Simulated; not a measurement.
## Strain and the band edges of Ga2O3

Wanted: volume and shear deformation potentials of Ga2O3, with elastic constants from the same runs. The cell was relaxed beforehand at this level; its volume lies 4.2 % under that of the starting entry.

Program: an electronic-structure code. Level of theory: DFT PBEsol, scalar-relativistic, plane waves, PAW; PAW set soft_1. Results are calculated unless marked as measured.

### 1. The starting structure

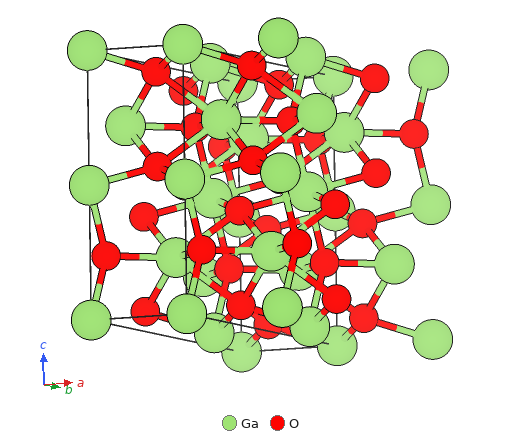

The cell as given, slightly off an axis (gallium green, oxygen red). 2×1×1 cells are drawn. This picture shows the conventional cell, with its axes. Some periodic images of atoms are drawn too.

### 2. Tight relaxation

The runs that follow take small differences, which need a base closer to rest than an ordinary relaxation gives.

The input, input.yaml:

```yaml
crystal:
  lattice:
    - [1.394416882, -4.6378513661, 0.0]
    - [1.394416882, 4.6378513661, 0.0]
    - [0.0, 0.0, 7.1500988873]
  atoms:
    - { symbol: Ga, position: [0.2483600137, 0.7516399863, 0.75] }
    - { symbol: Ga, position: [0.7516399863, 0.2483600137, 0.25] }
    - { symbol: Ga, position: [0.0, 0.0, 0.0] }
    - { symbol: Ga, position: [0.0, 0.0, 0.5] }
    - { symbol: O, position: [0.361811124, 0.638188876, 0.4257830861] }
    - { symbol: O, position: [0.638188876, 0.361811124, 0.5742169139] }
    - { symbol: O, position: [0.638188876, 0.361811124, 0.9257830861] }
    - { symbol: O, position: [0.361811124, 0.638188876, 0.0742169139] }
    - { symbol: O, position: [0.1053243998, 0.8946756002, 0.25] }
    - { symbol: O, position: [0.8946756002, 0.1053243998, 0.75] }
kpoints:
  mp_grid: { grid: [8, 8, 4] }
hamiltonian:
  xc: pbesol
  pseudopotentials: { kind: paw, paw: { folder: soft_1 }, xc_functional: pbe }
scf:
  occupations: { method: fixed }
output:
  forces: true
  stress: true
  eigenvalues: true
basis:
  ecutwfc: 600.0
relax:
  adjacent_minimum: "off"
  f_tol: 0.001
  max_steps: 60
  cell: { stress_tol: 0.01 }
```

Run with:

```sh
> dft run input.yaml --threads 8 --pin off --max-ram 16384MiB --backend cpu --events-out ev --progress --plain --runs-dir out
```

Numbers of over 12 decimals in the logs are rounded to 6 here.

The log of the run:

```text
Engine: dft, aarch64-unknown-linux-gnu
Pseudopotentials: kind: paw
Pseudopotential: Ga, paw, valence charge 13, recommended cutoff 420 eV (normal), soft_1/Ga.paw
Pseudopotential: O, paw, valence charge 6, recommended cutoff 420 eV (normal), soft_1/O.paw
Functional definition: PBEsol
  exchange = pbesol_x
  correlation = pbesol_c
Crystal: 10 atoms, lattice volume = 92.481 Å³
[...]
- { symbol: Ga, position: [0, 0, 0] }
    - { symbol: Ga, position: [0, 0, 0.500000] }
    - { symbol: O, position: [0.361810, 0.638190, 0.425809] }
    - { symbol: O, position: [0.638190, 0.361810, 0.574191] }
    - { symbol: O, position: [0.638190, 0.361810, 0.925809] }
    - { symbol: O, position: [0.361810, 0.638190, 0.074191] }
    - { symbol: O, position: [0.105298, 0.894702, 0.250000] }
    - { symbol: O, position: [0.894702, 0.105298, 0.750000] }
[key lines of the parts left out:]
SCF converged after 4 iterations
Free energy (F): -18339.372879 eV
Fermi energy:    10.479614 eV
P = ⅓ Tr σ = -0.0003 GPa (-0.003 kbar)
```

The job ended after 19 s (8 threads of Arm Neoverse V1, shared host; peak memory 0.97 GiB; 2.4 min of CPU time).

Little changed from the start: no atom moved by 0.005 Å and no cell edge by 0.1 %.

This step gave:

```yaml
free_energy: -18339.3729 eV
pressure: -2.92e-4 GPa
energy_per_atom: -1833.9373 eV
volume_per_atom: 9.248 Å³/atom
vbm_k: 0, 0.125, 0
cbm_k: 0, 0, 0
gap_on_the_ground_state_mesh: 1.488 eV
direct_gap_on_the_ground_state_mesh: 1.530 eV
```

### 3. Curvature at the band edges

The curvature is taken from levels at small steps around each extremum, in 13 directions and at two step lengths.

The input, input.yaml:

```yaml
crystal:
  lattice:
    - [1.3945063439, -4.6378432541, 0.0]
    - [1.3945063439, 4.6378432541, 0.0]
    - [0.0, 0.0, 7.1493966736]
  atoms:
    - { symbol: Ga, position: [0.2483981995, 0.7516018005, 0.75] }
    - { symbol: Ga, position: [0.7516018005, 0.2483981995, 0.25] }
    - { symbol: Ga, position: [0.0, 0.0, 0.0] }
    - { symbol: Ga, position: [0.0, 0.0, 0.5] }
    - { symbol: O, position: [0.3618103884, 0.6381896116, 0.42580924] }
    - { symbol: O, position: [0.6381896116, 0.3618103884, 0.57419076] }
    - { symbol: O, position: [0.6381896116, 0.3618103884, 0.92580924] }
    - { symbol: O, position: [0.3618103884, 0.6381896116, 0.07419076] }
    - { symbol: O, position: [0.1052975012, 0.8947024988, 0.25] }
    - { symbol: O, position: [0.8947024988, 0.1052975012, 0.75] }
kpoints:
  mp_grid: { grid: [8, 8, 4] }
hamiltonian:
  xc: pbesol
  pseudopotentials: { kind: paw, paw: { folder: soft_1 }, xc_functional: pbe }
scf:
  occupations: { method: gaussian, width: 0.01 }
  n_extra_bands: 16
output:
  eigenvalues: true
  eigenstates:
    kpoints:
      - [0.0, 0.0, 0.0]
      - [0.001775541, 0.001775541, 0.0]
      - [-0.005905085, 0.005905085, 0.0]
      - [0.0, 0.0, 0.009102895]
      - [-0.002920029, 0.005431023, 0.0]
      - [0.005431023, -0.002920029, 0.0]
      - [0.001255497, 0.001255497, 0.006436718]
      - [0.001255497, 0.001255497, -0.006436718]
      [... 98 more points cut here ...]
basis:
  ecutwfc: 600.0
checkpoint:
  read: start.run
  write: ck
  compress: false
  write_wavefunctions: false
  write_every: 100000
```

The log of the run:

```text
Warning: checkpoint.read: basis.xc_grid differs: saved 2, current 1 (points along each axis for each point of the dense box; where the key is left out runs that use forces, runs that use the stress, dielectric runs by a finite field, finite-displacement phonons, runs of phonons.displacement_patterns under a GGA or a meta-GGA, phonons by method: dfpt, dielectric runs by the response, runs on support functions, runs on [...]
[...]
--- Band table (eV; the first three rows and the last of 63) ---
  k-point 0: bands = [... 40 lower, 9.5528, 9.5967, 9.9318, 10.4383, 11.9680, 14.7754, 16.6521, 17.9179, ... 12 higher]
  k-point 1: bands = [... 40 lower, 9.5421, 9.5867, 9.6195, 9.9108, 12.6998, 14.6021, 16.6072, 17.8769, ... 12 higher]
  k-point 2: bands = [... 40 lower, 9.5904, 9.5904, 9.6053, 9.6053, 13.8197, 13.8197, 17.0631, 17.0631, ... 12 higher]
  k-point 62: bands = [... 40 lower, 9.6854, 9.6854, 9.8098, 9.8098, 14.9554, 14.9554, 16.2244, 16.2244, ... 12 higher]
[key lines of the parts left out:]
SCF converged after 6 iterations
Free energy (F): -18339.372881 eV
Fermi energy:    11.223853 eV
```

The job ended after 11 s (8 threads; peak memory 0.96 GiB).

Numbers from this step:

```
gap                             : 1.482 eV
least direct gap at the extrema : 1.530 eV
```

Principal masses from central differences at 0.008 and 0.03 1/Å; none where several bands meet, where no mass tensor could be fitted or where the gap at the point is too small for a parabola. Band extrema:

```tsv
band	point	k1	k2	k3	valleys in the zone	degeneracy	E - E_VBM (eV)	direct gap there (eV)	m1 (m_e)	m2 (m_e)	m3 (m_e)	DOS mass of one valley (m_e)	conductivity mass (m_e)	non-parabolicity (1/eV)
conduction	Γ	0	0	0	1	1	1.482	1.53	0.175	0.185	0.196	0.185	0.185	-
valence	Γ-SIGMA_0 0.21	0.0572	0.0562	0	2	1	0	2.469	0.551	2.34	4.92	1.85	1.23	-
```

The refined gap is 1.482 eV, 6 meV under the value on the ground-state mesh, which misses an extremum.

### 4. Strained cell: uniform, +0.5 %

Uniform scaling of the cell gives the volume potentials and the stiffness against it.

The cell differs from the one that the last finished run ended in (a 4.843 → 4.867 Å, b 4.843 → 4.867 Å, c 7.149 → 7.185 Å).

The input, input.yaml:

```yaml
crystal:
  lattice:
    - [1.4014788756, -4.6610324704, 0.0]
    - [1.4014788756, 4.6610324704, 0.0]
    - [0.0, 0.0, 7.1851436569]
  atoms:
    - { symbol: Ga, position: [0.2483981995, 0.7516018005, 0.75] }
    - { symbol: Ga, position: [0.7516018005, 0.2483981995, 0.25] }
    - { symbol: Ga, position: [0.0, 0.0, 0.0] }
    - { symbol: Ga, position: [0.0, 0.0, 0.5] }
    - { symbol: O, position: [0.3618103884, 0.6381896116, 0.42580924] }
    - { symbol: O, position: [0.6381896116, 0.3618103884, 0.57419076] }
    - { symbol: O, position: [0.6381896116, 0.3618103884, 0.92580924] }
    - { symbol: O, position: [0.3618103884, 0.6381896116, 0.07419076] }
    - { symbol: O, position: [0.1052975012, 0.8947024988, 0.25] }
    - { symbol: O, position: [0.8947024988, 0.1052975012, 0.75] }
kpoints:
  mp_grid: { grid: [8, 8, 4] }
hamiltonian:
  xc: pbesol
  pseudopotentials: { kind: paw, paw: { folder: soft_1 }, xc_functional: pbe }
scf:
  occupations: { method: gaussian, width: 0.01 }
  n_extra_bands: 10
output:
  forces: true
  stress: true
  eigenvalues: true
  eigenstates:
    kpoints:
      - [0.0, 0.0, 0.0]
      - [-0.057208004, -0.056164677, 0.0]
      - [-0.056164677, -0.057208004, 0.0]
  write_potential: true
  volumetric_format: npy
basis:
  ecutwfc: 600.0
relax:
  adjacent_minimum: "off"
  f_tol: 0.002
  max_steps: 30
```

The log of the run:

```text
[...]
- { symbol: Ga, position: [0, 0, 0] }
    - { symbol: Ga, position: [0, 0, 0.500000] }
    - { symbol: O, position: [0.362533, 0.637467, 0.425702] }
    - { symbol: O, position: [0.637467, 0.362533, 0.574298] }
    - { symbol: O, position: [0.637467, 0.362533, 0.925702] }
    - { symbol: O, position: [0.362533, 0.637467, 0.074298] }
    - { symbol: O, position: [0.106389, 0.893611, 0.250000] }
    - { symbol: O, position: [0.893611, 0.106389, 0.750000] }
[key lines of the parts left out:]
SCF converged after 6 iterations
Free energy (F): -18339.360281 eV
Fermi energy:    10.913844 eV
P = ⅓ Tr σ = -2.8505 GPa (-28.505 kbar)
```

Elapsed: 26 s, on 8 threads; peak memory 0.97 GiB.

The steps of the relaxation:

```tsv
step	energy less that of the first step (eV)	largest force component (eV/Å)
1	0.0000	0.0911
2	-0.0009	0.0711
3	-0.0018	0.0092
4	-0.0018	0.0039
5	-0.0018	0.0007
```

Forces are held to the 8 operations that the run works with; a distortion that breaks them can't arise in this run.

The atoms that moved most (Å):

```tsv
atom	dx	dy	dz	length
O10	0.000	0.010	0.000	0.010
O9	0.000	-0.010	0.000	0.010
O6	0.000	0.007	0.001	0.007
O8	0.000	-0.007	0.001	0.007
O5	0.000	-0.007	-0.001	0.007
O7	0.000	0.007	-0.001	0.007
```

The relaxed structure:

```cif
data_structure
_symmetry_space_group_name_H-M 'P 1'
_symmetry_Int_Tables_number 1
_cell_length_a 4.8672
_cell_length_b 4.8672
_cell_length_c 7.1851
_cell_angle_alpha 90.000
_cell_angle_beta 90.000
_cell_angle_gamma 146.530
_cell_volume 93.87
loop_
_atom_site_label
_atom_site_type_symbol
_atom_site_fract_x
_atom_site_fract_y
_atom_site_fract_z
_atom_site_occupancy
Ga1 Ga 0.24839 0.75161 0.75000 1
Ga2 Ga 0.75161 0.24839 0.25000 1
Ga3 Ga 0.00000 0.00000 0.00000 1
Ga4 Ga 0.00000 0.00000 0.50000 1
O5 O 0.36253 0.63747 0.42570 1
O6 O 0.63747 0.36253 0.57430 1
O7 O 0.63747 0.36253 0.92570 1
O8 O 0.36253 0.63747 0.07430 1
O9 O 0.10639 0.89361 0.25000 1
O10 O 0.89361 0.10639 0.75000 1
```

From the run's Fermi level; bands 1 to 44 are filled. Levels at the listed points:

```tsv
k1	k2	k3	band 42 (eV)	band 43 (eV)	band 44 (eV)	band 45 (eV)	band 46 (eV)	band 47 (eV)
0	0	0	-1.56	-1.208	-0.7151	0.6799	3.51	5.345
-0.0572	-0.0562	0	-1.386	-1.197	-0.6734	1.677	4.004	5.733
-0.0562	-0.0572	0	-1.386	-1.197	-0.6734	1.677	4.004	5.733
```

The pressure is -2.85 GPa.

### 5. Strained cell: uniform, -0.5 %

The same strain reversed: the difference of the two runs gives the linear term.

The cell differs from the one that the last finished run ended in (a 4.867 → 4.819 Å, b 4.867 → 4.819 Å, c 7.185 → 7.114 Å).

Edit input.yaml of step 4 so:

```diff
@@ -2,5 +2,5 @@
   lattice:
-    - [1.4014788756, -4.6610324704, 0.0]
-    - [1.4014788756, 4.6610324704, 0.0]
-    - [0.0, 0.0, 7.1851436569]
+    - [1.3875338122, -4.6146540379, 0.0]
+    - [1.3875338122, 4.6146540379, 0.0]
+    - [0.0, 0.0, 7.1136496902]
   atoms:
```

The log of the run:

```text
[...]
Crystal: 10 atoms, lattice volume = 91.097 Å³
Basis set: ecut = 600 eV, 3047 PW (Γ), exchange–correlation on 80×80×120 points (8 copies of the dense FFT grid, shifted against one another)
Bands: 54, of which v1, the nominal top of the filled ones, is band 44 counted from 1 (43 counted from 0)
Symmetry: 8 space group operations
[...]
- { symbol: Ga, position: [0, 0, 0] }
    - { symbol: Ga, position: [0, 0, 0.500000] }
    - { symbol: O, position: [0.361117, 0.638883, 0.425930] }
    - { symbol: O, position: [0.638883, 0.361117, 0.574070] }
    - { symbol: O, position: [0.638883, 0.361117, 0.925930] }
    - { symbol: O, position: [0.361117, 0.638883, 0.074070] }
    - { symbol: O, position: [0.104259, 0.895741, 0.250000] }
    - { symbol: O, position: [0.895741, 0.104259, 0.750000] }
[key lines of the parts left out:]
SCF converged after 4 iterations
Free energy (F): -18339.359747 eV
Fermi energy:    11.541003 eV
P = ⅓ Tr σ = 3.0965 GPa (30.965 kbar)
```

Run time: 23 s. Hardware: 8 threads; peak memory 0.97 GiB.

The steps of the relaxation:

```tsv
step	energy less that of the first step (eV)	largest force component (eV/Å)
1	0.0000	0.0953
2	-0.0009	0.0739
3	-0.0017	0.0075
4	-0.0018	0.0032
5	-0.0018	0.0012
```

The run keeps the 8 symmetry operations that it works with, so distortions that break them were not tested.

The relaxed structure:

```xyz
10
Lattice="1.3875 -4.6147 0.0000 1.3875 4.6147 0.0000 0.0000 0.0000 7.1136" Properties=species:S:1:pos:R:3 pbc="T T T"
Ga    1.3875    2.3220    5.3352
Ga    1.3875   -2.3220    1.7784
Ga    0.0000    0.0000    0.0000
Ga    0.0000    0.0000    3.5568
O     1.3875    1.2818    3.0299
O     1.3875   -1.2818    4.0837
O     1.3875   -1.2818    6.5867
O     1.3875    1.2818    0.5269
O     1.3875    3.6524    1.7784
O     1.3875   -3.6524    5.3352
```

From the run's Fermi level; bands 1 to 44 are filled. Levels at the listed points:

```tsv
k1	k2	k3	band 42 (eV)	band 43 (eV)	band 44 (eV)	band 45 (eV)	band 46 (eV)	band 47 (eV)
0	0	0	-1.696	-1.378	-0.8587	0.8108	3.593	5.513
-0.0572	-0.0562	0	-1.515	-1.363	-0.8044	1.789	4.106	5.898
-0.0562	-0.0572	0	-1.515	-1.363	-0.8044	1.789	4.106	5.898
```

The pressure is 3.10 GPa.

From the first step to the last the energy fell by 0.002 eV, and the largest move was 0.010 Å (O9 and 1 other atom alike).

### 6. Strained cell: along x, +0.5 %

A stretch along x gives the potentials and stresses for that axis.

Edit input.yaml of step 5 so:

```diff
@@ -2,5 +2,5 @@
   lattice:
-    - [1.3875338122, -4.6146540379, 0.0]
-    - [1.3875338122, 4.6146540379, 0.0]
-    - [0.0, 0.0, 7.1136496902]
+    - [1.4014788756, -4.6378432541, 0.0]
+    - [1.4014788756, 4.6378432541, 0.0]
+    - [0.0, 0.0, 7.1493966736]
   atoms:
```

The log of the run:

```text
[...]
Crystal: 10 atoms, lattice volume = 92.940 Å³
Basis set: ecut = 600 eV, 3099 PW (Γ), exchange–correlation on 80×80×120 points (8 copies of the dense FFT grid, shifted against one another)
Bands: 54, of which v1, the nominal top of the filled ones, is band 44 counted from 1 (43 counted from 0)
Symmetry: 8 space group operations
[...]
- { symbol: Ga, position: [0.751216, 0.248784, 0.25] }
    - { symbol: Ga, position: [0, 0, 0] }
    - { symbol: Ga, position: [0, 0, 0.5] }
    - { symbol: O, position: [0.361924, 0.638076, 0.426103] }
    - { symbol: O, position: [0.638076, 0.361924, 0.573897] }
    - { symbol: O, position: [0.638076, 0.361924, 0.926103] }
    - { symbol: O, position: [0.361924, 0.638076, 0.073897] }
    - { symbol: O, position: [0.105382, 0.894618, 0.25] }
    - { symbol: O, position: [0.894618, 0.105382, 0.750000] }
[key lines of the parts left out:]
SCF converged after 6 iterations
Free energy (F): -18339.369339 eV
Fermi energy:    11.111872 eV
P = ⅓ Tr σ = -1.1682 GPa (-11.682 kbar)
```

The job ended after 22 s (8 threads; peak memory 0.96 GiB; 2.8 min of CPU time).

Hardly anything moved in the relaxation; the energy changed by under 0.2 meV an atom.

From the run's Fermi level; bands 1 to 44 are filled. Levels at the listed points:

```tsv
k1	k2	k3	band 42 (eV)	band 43 (eV)	band 44 (eV)	band 45 (eV)	band 46 (eV)	band 47 (eV)
0	0	0	-1.573	-1.243	-0.7553	0.7115	3.504	5.412
-0.0572	-0.0562	0	-1.401	-1.233	-0.7055	1.704	4.005	5.8
-0.0562	-0.0572	0	-1.401	-1.233	-0.7055	1.704	4.005	5.8
```

### 7. Strained cell: along x, -0.5 %

The opposite sign, so that central differences cancel the even orders.

Edit input.yaml of step 6 so:

```diff
@@ -2,4 +2,4 @@
   lattice:
-    - [1.4014788756, -4.6378432541, 0.0]
-    - [1.4014788756, 4.6378432541, 0.0]
+    - [1.3875338122, -4.6378432541, 0.0]
+    - [1.3875338122, 4.6378432541, 0.0]
     - [0.0, 0.0, 7.1493966736]
```

The log of the run:

```text
[...]
Crystal: 10 atoms, lattice volume = 92.015 Å³
Basis set: ecut = 600 eV, 3075 PW (Γ), exchange–correlation on 80×80×120 points (8 copies of the dense FFT grid, shifted against one another)
Bands: 54, of which v1, the nominal top of the filled ones, is band 44 counted from 1 (43 counted from 0)
Symmetry: 8 space group operations
[...]
- { symbol: Ga, position: [0, 0, 0] }
    - { symbol: Ga, position: [0, 0, 0.500000] }
    - { symbol: O, position: [0.361689, 0.638311, 0.425536] }
    - { symbol: O, position: [0.638311, 0.361689, 0.574464] }
    - { symbol: O, position: [0.638311, 0.361689, 0.925536] }
    - { symbol: O, position: [0.361689, 0.638311, 0.074464] }
    - { symbol: O, position: [0.105196, 0.894804, 0.250000] }
    - { symbol: O, position: [0.894804, 0.105196, 0.750000] }
[key lines of the parts left out:]
SCF converged after 5 iterations
Free energy (F): -18339.369244 eV
Fermi energy:    11.336252 eV
P = ⅓ Tr σ = 1.2056 GPa (12.056 kbar)
```

Wall time 21 s (8 threads); peak memory 0.96 GiB; 2.6 min of CPU time.

No atom moved by 0.005 Å in the relaxation.

From the run's Fermi level; bands 1 to 44 are filled. Levels at the listed points:

```tsv
k1	k2	k3	band 42 (eV)	band 43 (eV)	band 44 (eV)	band 45 (eV)	band 46 (eV)	band 47 (eV)
0	0	0	-1.674	-1.342	-0.8161	0.7769	3.601	5.444
-0.0572	-0.0562	0	-1.497	-1.325	-0.7701	1.76	4.106	5.83
-0.0562	-0.0572	0	-1.497	-1.325	-0.7701	1.76	4.106	5.83
```

### 8. Strained cell: along y, +0.5 %

A stretch along y gives the potentials and stresses for that axis.

The cell differs from the one that the last finished run ended in (a 4.841 → 4.865 Å, b 4.841 → 4.865 Å).

Edit input.yaml of step 7 so:

```diff
@@ -2,4 +2,4 @@
   lattice:
-    - [1.3875338122, -4.6378432541, 0.0]
-    - [1.3875338122, 4.6378432541, 0.0]
+    - [1.3945063439, -4.6610324704, 0.0]
+    - [1.3945063439, 4.6610324704, 0.0]
     - [0.0, 0.0, 7.1493966736]
```

The log of the run:

```text
[...]
Crystal: 10 atoms, lattice volume = 92.940 Å³
Basis set: ecut = 600 eV, 3099 PW (Γ), exchange–correlation on 80×80×120 points (8 copies of the dense FFT grid, shifted against one another)
Bands: 54, of which v1, the nominal top of the filled ones, is band 44 counted from 1 (43 counted from 0)
Symmetry: 8 space group operations
[...]
- { symbol: Ga, position: [0, 0, 0] }
    - { symbol: Ga, position: [0, 0, 0.500000] }
    - { symbol: O, position: [0.362063, 0.637937, 0.425874] }
    - { symbol: O, position: [0.637937, 0.362063, 0.574126] }
    - { symbol: O, position: [0.637937, 0.362063, 0.925874] }
    - { symbol: O, position: [0.362063, 0.637937, 0.074126] }
    - { symbol: O, position: [0.105773, 0.894227, 0.250000] }
    - { symbol: O, position: [0.894227, 0.105773, 0.750000] }
[key lines of the parts left out:]
SCF converged after 5 iterations
Free energy (F): -18339.370087 eV
Fermi energy:    11.124540 eV
P = ⅓ Tr σ = -0.9862 GPa (-9.862 kbar)
```

The job ended after 30 s (8 threads; peak memory 0.97 GiB).

From the run's Fermi level; bands 1 to 44 are filled. Levels at the listed points:

```tsv
k1	k2	k3	band 42 (eV)	band 43 (eV)	band 44 (eV)	band 45 (eV)	band 46 (eV)	band 47 (eV)
0	0	0	-1.635	-1.25	-0.7606	0.7213	3.553	5.392
-0.0572	-0.0562	0	-1.459	-1.238	-0.7146	1.711	4.05	5.776
-0.0562	-0.0572	0	-1.459	-1.238	-0.7146	1.711	4.05	5.776
```

(Continued in part 2 of 2.)

[Launcher and loader lines and one remark on files are left out of these logs.]

[Logs are printed without paths, hosts, clocks, repeated set-up lines and the standing remarks that a program may print on its own settings, such as how far it seeks lower states.]

[Hosts, paths, dates, database ids (printed as entryN), source tags and the programs' standing remarks are cut or masked in the printed files.]
